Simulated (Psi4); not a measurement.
# SO2 (sulfur dioxide): a chain of runs

Wanted: a geometry optimisation (singlet SO2, M06-2X/6-31G*), then the energy (doublet [SO2]+, UM06-2X/6-31G*), then a geometry optimisation (doublet [SO2]+, UM06-2X/6-31G*), then a single-point energy (singlet SO2, M06-2X/6-31G*) of O2S. 

The results are computed with Psi4 1.11.

**What was measured.**

NIST CCCBDB quotes, for the gas: adiabatic ionisation energy 12.35 eV; dipole moment 1.63 D.

The results are compared with them further down.

## Step 1: Starting point

SO2 has 3 atoms, charge 0, and is taken as a singlet. SMILES: `O=S=O`. Geometry: relaxed at GFN2-xTB. The run starts from this shape.

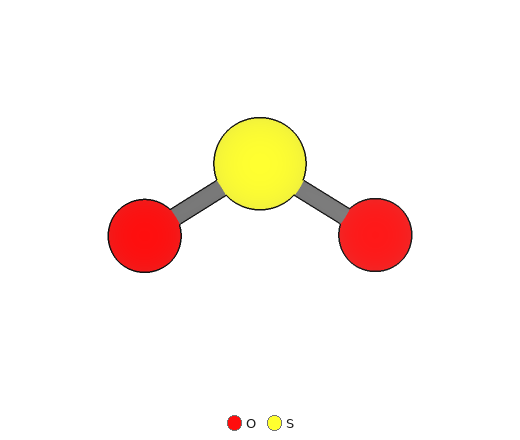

The structure, seen from a chosen angle (oxygen red, sulfur yellow).

## Step 2: A structure relaxation at M06-2X/6-31G(d) (density fitting, Cartesian functions) (run 1)

Contents of o2s.xyz:

```xyz
3
O2S
O     -0.970250     0.629650    -0.459050
S      0.280030     0.371410     0.194090
O      0.690220    -1.001060     0.264960
```

Contents of calc.py:

```python
import psi4

psi4.set_memory(1600000000)
psi4.set_num_threads(1)
psi4.core.set_output_file('o2s.out', False)

with open('o2s.xyz') as f:
    atoms = ''.join(f.readlines()[2:])
m = psi4.geometry('0 1\n' + atoms + 'symmetry c1')

psi4.set_options(dict(basis='6-31G*'))

e_tot, wfn = psi4.optimize("m06-2x", return_wfn=True)
print('E =', round(e_tot, 9))
print(m.to_string(dtype='xyz', units='Angstrom'))
```

On the command line:

```console
$ python calc.py
```

o2s.out:

```text
gradient() will perform analytic gradient computation.

   => Loading Basis Set <=

    Name: 6-31G*
    Role: ORBITAL
    Keyword: BASIS

         ---------------------------------------------------------
                                   SCF
                              RKS Reference
                        1 Threads,   1525 MiB Core
         ---------------------------------------------------------

  ==> Geometry <==

    Molecular point group: c1
    Full point group: Cs

    Geometry (in Angstrom), charge = 0, multiplicity = 1:

       Center              X                  Y                   Z               Mass
    ------------   -----------------  -----------------  -----------------  -----------------
         O           -1.156221407735     0.539434723219     0.000000000000    15.994914619570
         S            0.254152468049     0.279963402829     0.000000000000    31.972071174400
         O            0.648198639819    -1.099050704573    -0.000000000000    15.994914619570

  Running in c1 symmetry.

  Rotational constants: A =      1.84443  B =      0.35483  C =      0.29758 [cm^-1]
  Rotational constants: A =  55294.63795  B =  10637.44743  C =   8921.20735 [MHz]
  Nuclear repulsion =  108.356578885425023

  Charge       = 0
  Multiplicity = 1
  Electrons    = 32
  Nalpha       = 16
  Nbeta        = 16

  ==> Algorithm <==

  SCF Algorithm Type is DF.
  DIIS enabled.
  MOM disabled.
  Fractional occupation disabled.
  Guess Type is SAD.
  Energy threshold   = 1.00e-08
  Density threshold  = 1.00e-08
  Integral threshold = 1.00e-12

  ==> Primary Basis <==

  Basis Set: 6-31G*
    Blend: 6-31G*
    Number of shells: 20
    Number of basis functions: 49
    Number of Cartesian functions: 49
    Spherical Harmonics?: false
    Max angular momentum: 2

  ==> DFT Potential <==

   => LibXC <=

    Version 7.1.2

   => Composite Functional: M06-2X <=

    Deriv               =              1
    GGA                 =           TRUE
    Meta                =           TRUE

    Exchange Hybrid     =           TRUE
    MP2 Hybrid          =          FALSE

   => Exchange Functionals <=

    1.0000   XC_HYB_MGGA_X_M06_2X

   => Exact (HF) Exchange <=

    0.5400               HF

   => Correlation Functionals <=

    1.0000   XC_MGGA_C_M06_2X

   => LibXC Density Thresholds  <==

    XC_MGGA_C_M06_2X:  1.00E-12
    XC_HYB_MGGA_X_M06_2X:  1.00E-15

   => Molecular Quadrature <=

    Radial Scheme          =       TREUTLER
    Pruning Scheme         =           NONE
    Nuclear Scheme         =       TREUTLER

    Blocking Scheme        =         OCTREE
    BS radius alpha        =              1
    Pruning alpha          =              1
    Radial Points          =             75
    Spherical Points       =            302
    Total Points           =          64021
    Total Blocks           =            541
    Max Points             =            254
    Max Functions          =             49
    Weights Tolerance      =       1.00E-15

   => Loading Basis Set <=

    Name: (6-31G* AUX)
    Role: JKFIT
    Keyword: DF_BASIS_SCF

  ==> Integral Setup <==

  DFHelper Memory: AOs need 0.006 GiB; user supplied 0.915 GiB.
  SCF_SUBTYPE=INCORE selected. In-core MEM_DF algorithm will be used.
  Using in-core AOs.

  ==> MemDFJK: Density-Fitted J/K Matrices <==

    J tasked:                   Yes
    K tasked:                   Yes
    wK tasked:                   No
    Memory [MiB]:               936
    Algorithm:                 Core
    Schwarz Cutoff:           1E-12
    Mask sparsity (%):       0.2499
    Fitting Condition:        1E-10

   => Auxiliary Basis Set <=

  Basis Set: (6-31G* AUX)
    Blend: CC-PVDZ-JKFIT
    Number of shells: 84
    Number of basis functions: 292
    Number of Cartesian functions: 292
    Spherical Harmonics?: false
    Max angular momentum: 3

  Cached 100.0% of DFT collocation blocks in 0.203 [GiB].

  Minimum eigenvalue in the overlap matrix is 1.1865522862E-02.
  Reciprocal condition number of the overlap matrix is 2.2068020923E-03.
    Using symmetric orthogonalization.

  ==> Pre-Iterations <==

  SCF Guess: Superposition of Atomic Densities via on-the-fly atomic UHF (no occupation information).

   -------------------------
    Irrep   Nso     Nmo
   -------------------------
     A         49      49
   -------------------------
    Total      49      49
   -------------------------

  ==> Iterations <==

                           Total Energy        Delta E     RMS |[F,P]|

   @DF-RKS iter SAD:  -548.40296234171944   -5.48403e+02   0.00000e+00
   @DF-RKS iter   1:  -548.31230263576754    9.06597e-02   1.35888e-02 DIIS/ADIIS
   @DF-RKS iter   2:  -548.13827726603074    1.74025e-01   1.96388e-02 DIIS/ADIIS
   @DF-RKS iter   3:  -548.48620072492724   -3.47923e-01   7.15192e-04 DIIS/ADIIS
   @DF-RKS iter   4:  -548.48661449930307   -4.13774e-04   1.69715e-04 DIIS/ADIIS
   @DF-RKS iter   5:  -548.48665000776214   -3.55085e-05   2.84264e-05 DIIS
   @DF-RKS iter   6:  -548.48665061835516   -6.10593e-07   2.62073e-05 DIIS
   @DF-RKS iter   7:  -548.48665122822706   -6.09872e-07   8.09687e-06 DIIS
   @DF-RKS iter   8:  -548.48665130346535   -7.52383e-08   8.34921e-07 DIIS
   @DF-RKS iter   9:  -548.48665130468589   -1.22054e-09   1.70011e-07 DIIS
   @DF-RKS iter  10:  -548.48665130473682   -5.09317e-11   1.85864e-08 DIIS
   @DF-RKS iter  11:  -548.48665130473785   -1.02318e-12   3.68163e-09 DIIS
  Energy and wave function converged.

  ==> Post-Iterations <==

   Electrons on quadrature grid:
      Ntotal   =   31.9999871342 ; deviation = -1.287e-05

    Orbital Energies [Eh]
    ---------------------

    Doubly Occupied:

[... 15 lines left out ...]
    Final Occupation by Irrep:
[... 9 lines left out ...]
    Nuclear Repulsion Energy =            108.3565788854250229
[... 1 line left out ...]
    Two-Electron Energy =                 334.0851428360983846
[... 1 line left out ...]
    Empirical Dispersion Energy =           0.0000000000000000
[... 1 line left out ...]
    Total Energy =                       -548.4866513047378476
[... 15 lines left out ...]
 Dipole Y            :          0.5852395            0.0046990            0.5899385
[... 72 lines left out ...]
    Weights Tolerance      =       1.00E-15
[... 41 lines left out ...]
	Measures of convergence in internal coordinates in au.
[... 6 lines left out ...]
	  Convergence Criteria     1.00e-06 *    3.00e-04 *             o    1.20e-03 *             o~
[... 114 lines left out ...]
                           Total Energy        Delta E     RMS |[F,P]|
[... 2 lines left out ...]
   @DF-RKS iter   1:  -548.48689361096331   -1.64066e-02   4.29125e-04 DIIS/ADIIS
[... 1 line left out ...]
   @DF-RKS iter   3:  -548.48718632784312   -2.69311e-04   6.31646e-05 DIIS
[... 1 line left out ...]
   @DF-RKS iter   5:  -548.48719342192146   -6.26421e-07   5.73063e-06 DIIS
[... 1 line left out ...]
   @DF-RKS iter   7:  -548.48719346045880   -3.26369e-08   5.06315e-07 DIIS
[... 1 line left out ...]
   @DF-RKS iter   9:  -548.48719346114331   -3.58114e-11   1.76813e-08 DIIS
[... 1 line left out ...]
  Energy and wave function converged.
[... 12 lines left out ...]
  @DF-RKS Final Energy:  -548.48719346114422
[... 4 lines left out ...]
    One-Electron Energy =                -968.5262356547100353
[... 1 line left out ...]
    DFT Exchange-Correlation Energy =     -20.3929755809001243
[... 1 line left out ...]
    VV10 Nonlocal Energy =                  0.0000000000000000
[... 15 lines left out ...]
 Dipole X            :          0.4679055            0.0040101            0.4719156
[... 1 line left out ...]
 Dipole Z            :          0.0000000            0.0000000            0.0000000
[... 80 lines left out ...]
	                                 ==> Convergence Check <==
[... 6 lines left out ...]
	   Step    Total Energy     Delta E     Max Force     RMS Force      Max Disp      RMS Disp
[... 65 lines left out ...]
    Weights Tolerance      =       1.00E-15
[... 21 lines left out ...]
   @DF-RKS iter   0:  -548.48557098068090   -5.48486e+02   1.02495e-03
[... 1 line left out ...]
   @DF-RKS iter   2:  -548.48740100852660   -8.12908e-06   1.98076e-04 DIIS/ADIIS
[... 1 line left out ...]
   @DF-RKS iter   4:  -548.48743792026676   -1.01661e-06   5.89144e-06 DIIS
[... 1 line left out ...]
   @DF-RKS iter   6:  -548.48743802294950   -1.00567e-09   1.89482e-06 DIIS
[... 1 line left out ...]
   @DF-RKS iter   8:  -548.48743802650472   -1.22668e-10   4.88130e-08 DIIS
[... 1 line left out ...]
  Energy and wave function converged.
[... 12 lines left out ...]
  @DF-RKS Final Energy:  -548.48743802651006
[... 4 lines left out ...]
    One-Electron Energy =                -968.5916130775215152
[... 1 line left out ...]
    DFT Exchange-Correlation Energy =     -20.3927537480729661
[... 1 line left out ...]
    VV10 Nonlocal Energy =                  0.0000000000000000
[... 15 lines left out ...]
 Dipole X            :          0.4961429            0.0041229            0.5002659
[... 1 line left out ...]
 Dipole Z            :         -0.0000000            0.0000000           -0.0000000
[... 80 lines left out ...]
	                                 ==> Convergence Check <==
[... 6 lines left out ...]
	   Step    Total Energy     Delta E     Max Force     RMS Force      Max Disp      RMS Disp
[... 68 lines left out ...]
                           Total Energy        Delta E     RMS |[F,P]|
[... 2 lines left out ...]
   @DF-RKS iter   1:  -548.48744359856278   -1.39012e-03   1.67614e-05 DIIS
[... 1 line left out ...]
   @DF-RKS iter   3:  -548.48744404858371   -1.21450e-07   4.69824e-06 DIIS
[... 1 line left out ...]
   @DF-RKS iter   5:  -548.48744407185984   -2.04238e-09   6.72891e-07 DIIS
[... 1 line left out ...]
   @DF-RKS iter   7:  -548.48744407232903   -9.81117e-11   2.47709e-08 DIIS
[... 1 line left out ...]
  Energy and wave function converged.
[... 1 line left out ...]
  ==> Post-Iterations <==

   Electrons on quadrature grid:
      Ntotal   =   31.9999972746 ; deviation = -2.725e-06

    Orbital Energies [Eh]
    ---------------------

    Doubly Occupied:

       1A    -90.128078     2A    -19.701574     3A    -19.701558
       4A     -8.453821     5A     -6.373475     6A     -6.373301
       7A     -6.369484     8A     -1.269356     9A     -1.171423
      10A     -0.729259    11A     -0.574332    12A     -0.573410
      13A     -0.568326    14A     -0.430200    15A     -0.429415
      16A     -0.395537

    Virtual:

      17A     -0.079929    18A      0.104182    19A      0.116115
      20A      0.283222    21A      0.330312    22A      0.382845
      23A      0.457932    24A      0.718589    25A      0.725120
[... 7 lines of this table left out ...]
      47A      3.590583    48A      3.616171    49A      3.953047

    Final Occupation by Irrep:
              A
    DOCC [    16 ]
    NA   [    16 ]
    NB   [    16 ]

  @DF-RKS Final Energy:  -548.48744407233050

   => Energetics <=

    Nuclear Repulsion Energy =            107.3411122334865269
    One-Electron Energy =                -968.4876892499297583
    Two-Electron Energy =                 333.0513655040276149
    DFT Exchange-Correlation Energy =     -20.3922325599149588
    Empirical Dispersion Energy =           0.0000000000000000
    VV10 Nonlocal Energy =                  0.0000000000000000
    Total Energy =                       -548.4874440723305042

Computation Completed

Properties will be evaluated at   0.000000,   0.000000,   0.000000 [a0]

Properties computed using the SCF density matrix

 Multipole Moments:

 ------------------------------------------------------------------------------------
     Multipole            Electronic (a.u.)      Nuclear  (a.u.)        Total (a.u.)
 ------------------------------------------------------------------------------------

 L = 1.  Multiply by 2.5417464519 to convert [e a0] to [Debye]
 Dipole X            :          0.4989356            0.0041338            0.5030694
 Dipole Y            :          0.5494889            0.0045526            0.5540415
 Dipole Z            :          0.0000000            0.0000000            0.0000000
 Magnitude           :                                                    0.7483588

 ------------------------------------------------------------------------------------

	total time  =          5 seconds =       0.08 minutes

         ------------------------------------------------------------
                                   SCF GRAD
         ------------------------------------------------------------

  ==> Geometry <==

    Molecular point group: c1
    Full point group: Cs

    Geometry (in Angstrom), charge = 0, multiplicity = 1:

       Center              X                  Y                   Z               Mass
    ------------   -----------------  -----------------  -----------------  -----------------
         O           -1.168331569839     0.566256941277     0.000000000000    15.994914619570
         S            0.246292632640     0.271244038833     0.000000000000    31.972071174400
         O            0.676019746502    -1.108443875153    -0.000000000000    15.994914619570

  Nuclear repulsion =  107.341112233486527

   => Molecular Quadrature <=

    Radial Scheme          =       TREUTLER
    Pruning Scheme         =           NONE
    Nuclear Scheme         =       TREUTLER

    Blocking Scheme        =         OCTREE
    BS radius alpha        =              1
    Pruning alpha          =              1
    Radial Points          =             75
    Spherical Points       =            302
    Total Points           =          64015
    Total Blocks           =            541
    Max Points             =            256
    Max Functions          =             49
    Weights Tolerance      =       1.00E-15

  -Total Gradient:
     Atom            X                  Y                   Z
    ------   -----------------  -----------------  -----------------
       1        0.000486133544     0.000406263837     0.000000000000
       2        0.000239941333     0.000270114305    -0.000000000000
       3        0.000358961425     0.000518593614     0.000000000000

	total time  =          2 seconds =       0.03 minutes

    			-----------------------------------------

    			 OPTKING 3.0: for geometry optimizations

    			        with contributions from

    			-----------------------------------------

	                            ===> Fragment 1 <==

	 Z (Atomic Numbers)          Masses                          Geom
	       8.000000            15.994915         -2.20782669  1.07007054  0.00000000
	      16.000000            31.972071          0.46542562  0.51257695  0.00000000
	       8.000000            15.994915          1.27749218 -2.09465535 -0.00000000

	 - Coordinate -           - BOHR/RAD -       - ANG/DEG -
	 R(1,2)           =         2.730765           1.445059
	 R(2,3)           =         2.730771           1.445062
	 B(1,2,3)         =         2.078338         119.079998

	        --- Internal Coordinate Step in ANG or DEG, aJ/ANG or AJ/DEG ---
	-------------------------------------------------------------------------------
	           Coordinate      Previous         Force          Change          New
	           ----------      --------        ------          ------        ------
	               R(1,2)       1.44506        0.00099        0.00009       1.44515
	               R(2,3)       1.44506        0.00095        0.00009       1.44515
	             B(1,2,3)     119.08000       -0.00001       -0.01446     119.06554
	-------------------------------------------------------------------------------

	                                 ==> Convergence Check <==

	Measures of convergence in internal coordinates in au.

	Criteria marked as inactive (o), active & met (*), and active & unmet ( ).

	----------------------------------------------------------------------------------------------
	   Step    Total Energy     Delta E     Max Force     RMS Force      Max Disp      RMS Disp
	----------------------------------------------------------------------------------------------
	  Convergence Criteria     1.00e-06 *    3.00e-04 *             o    1.20e-03 *             o
	----------------------------------------------------------------------------------------------
	     4    -548.48744407   -6.05e-06      1.20e-04 *    1.10e-04 o    2.52e-04 *    2.00e-04 o  ~
	----------------------------------------------------------------------------------------------

Next Geometry in Ang
	Fragment 1 (Ang)

	    O  -1.1683659617   0.5661966570   0.0000000000
	    S   0.2463840585   0.2713432702   0.0000000000
	    O   0.6759627125  -1.1084828222  -0.0000000000

    Final optimized geometry and variables:
    Molecular point group: c1
    Full point group: Cs

    Geometry (in Angstrom), charge = 0, multiplicity = 1:

    O           -1.168331569839     0.566256941277     0.000000000000
    S            0.246292632640     0.271244038833     0.000000000000
    O            0.676019746502    -1.108443875153    -0.000000000000

[set-up sections that repeat, and orbital energies of the middle runs, are left out above]
```

The script printed:

```text
Some dependencies such as QCElemental have not yet finished migration to pydantic v2. If issues are encountered please downgrade pydantic or upgrade QCElemental as appropriate
Optimizer: Optimization complete!
E = -548.487444072
3
0 1 O2S
O                    -1.168331569839     0.566256941277     0.000000000000
S                     0.246292632640     0.271244038833     0.000000000000
O                     0.676019746502    -1.108443875153     0.000000000000
```

Run time: 35 s. Hardware: 1 thread of Intel Xeon at 2.50GHz (Skylake/Cascade Lake), shared host; peak memory 0.44 GiB.

Step by step:

```csv
step,energy from the first frame kept (eV),largest force (eV/Å)
0,0.0000,0.9725
1,-0.0148,0.5110
2,-0.0214,0.0879
3,-0.0216,0.0326
```

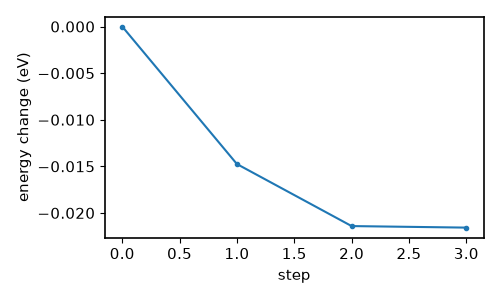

Energy along the run.

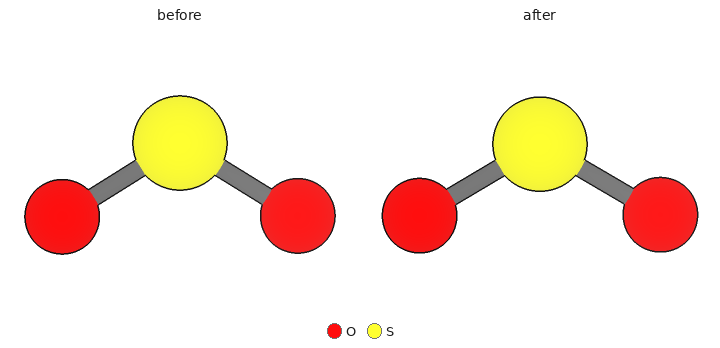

Before and after, at one scale.

After the run. Bond lengths: O1–S2 1.445 Å, S2–O3 1.445 Å. Angles: O1–S2–O3 119.1°.

## Step 3: The doublet cation: the energy at UM06-2X/6-31G(d) (density fitting, Cartesian functions) (run 2)

Contents of o2s.in:

```
memory 1600 mb

molecule molecule1 {
  1 2
  O
  S 1 r2
  O 2 r3 1 a3

  r2 = 1.445058
  r3 = 1.445062
  a3 = 119.07999
  units angstrom
}

set basis 6-31G*
set reference uks

energy("m06-2x")
```

On the command line:

```console
$ psi4 -i o2s.in -o o2s.out -n 1
```

o2s.out (excerpt; [...] marks lines left out):

```text
[...]
  Running in cs symmetry.
[...]
  Nuclear repulsion =  107.341132991890731
[...]
  Multiplicity = 2
[...]
  Nalpha       = 16
  Nbeta        = 15
[...]
    Number of basis functions: 49
[...]
   @DF-UKS iter   1:  -547.82955563206338    5.25934e-01   1.65616e-02 ADIIS/DIIS
[...]
   @DF-UKS iter  10:  -548.02897331118561   -2.50747e-08   6.65093e-07 DIIS
[...]
   @S^2 Observed:                7.622974452E-01
[...]
  @DF-UKS Final Energy:  -548.02897331118561
   => Energetics <=
    Nuclear Repulsion Energy =            107.3411329918907313
    One-Electron Energy =                -957.3657204465494033
    Two-Electron Energy =                 322.1797579179055901
    DFT Exchange-Correlation Energy =     -20.1841437744324956
    Empirical Dispersion Energy =           0.0000000000000000
    VV10 Nonlocal Energy =                  0.0000000000000000
    Total Energy =                       -548.0289733111856094
[...]
```

Run time: 15 s. Hardware: 1 thread of Intel Xeon at 2.50GHz (Skylake/Cascade Lake), shared host; peak memory 0.41 GiB.

(Part 1 of 2 ends here.)
